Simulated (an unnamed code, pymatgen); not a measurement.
# Lattice constants of ScPt₃: measured and computed

ScPt₃, cubic, space group Pm3̄m (No. 221); a = 3.958 Å, as measured (Physical Review 137, A119 (1965)). The cell and the atoms were relaxed at zero pressure with eight functionals in the unnamed code.

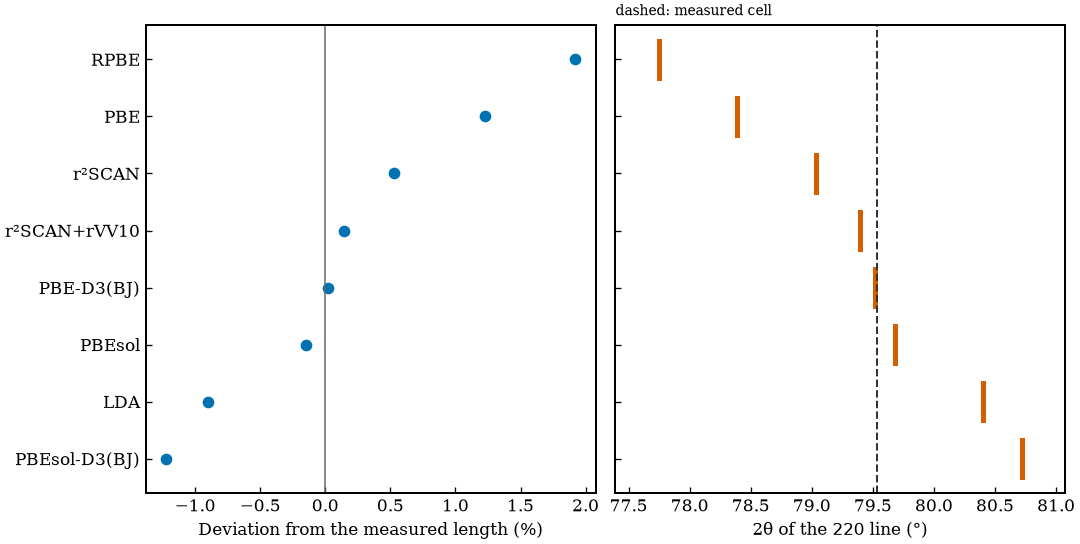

PBE-D3(BJ) comes closest to the measured volume (+0.1 %); PBEsol-D3(BJ) gives the smallest cell (−3.6 %) and RPBE the largest (+5.9 %). LDA, PBEsol and PBE follow in their usual order: LDA binds most strongly, PBE least. The dispersion correction in PBE-D3(BJ) makes the cell's volume 3.5 % smaller than with PBE alone. In a powder pattern that matters: with Co Kα radiation (1.7903 Å) the (220) line stands at 79.53° for the measured cell and between 77.75° and 80.72° for the computed ones, a smaller cell giving the larger angle. The computed cells leave out thermal expansion and zero-point motion, which usually make a real cell slightly larger; the temperature of the measurement isn't recorded.

```
   functional  a (Å)  volume (%)
     measured  3.958            
PBEsol-D3(BJ)  3.910        −3.6
          LDA  3.922        −2.7
       PBEsol  3.952        −0.4
   PBE-D3(BJ)  3.959        +0.1
 r²SCAN+rVV10  3.964        +0.4
       r²SCAN  3.979        +1.6
          PBE  4.006        +3.7
         RPBE  4.034        +5.9
```

Measured cost of the runs behind these results (ScPt3), all on 4 threads of Arm Neoverse N1, shared host:

| program | run | level | atoms | k-mesh | cutoff | wall time |
| --- | --- | --- | --- | --- | --- | --- |
| pymatgen | X-ray powder pattern | – | – | – | – | 2.8 s |
| unnamed code | cell relaxation | PBEsol | 4 | 8×8×8 | 420 eV | 10 s |
| unnamed code | cell relaxation | PBE | 4 | 8×8×8 | 420 eV | 13 s |
| unnamed code | cell relaxation | LDA | 4 | 8×8×8 | 420 eV | 13 s |
| unnamed code | cell relaxation | PBE-D3(BJ) | 4 | 8×8×8 | 420 eV | 9 s |
| unnamed code | cell relaxation | RPBE | 4 | 8×8×8 | 420 eV | 18 s |
| unnamed code | cell relaxation | r2SCAN | 4 | 8×8×8 | 500 eV | 25 s |
| unnamed code | cell relaxation | r2SCAN+rVV10 | 4 | 8×8×8 | 500 eV | 27 s |
| unnamed code | cell relaxation | PBEsol-D3(BJ) | 4 | 8×8×8 | 420 eV | 15 s |
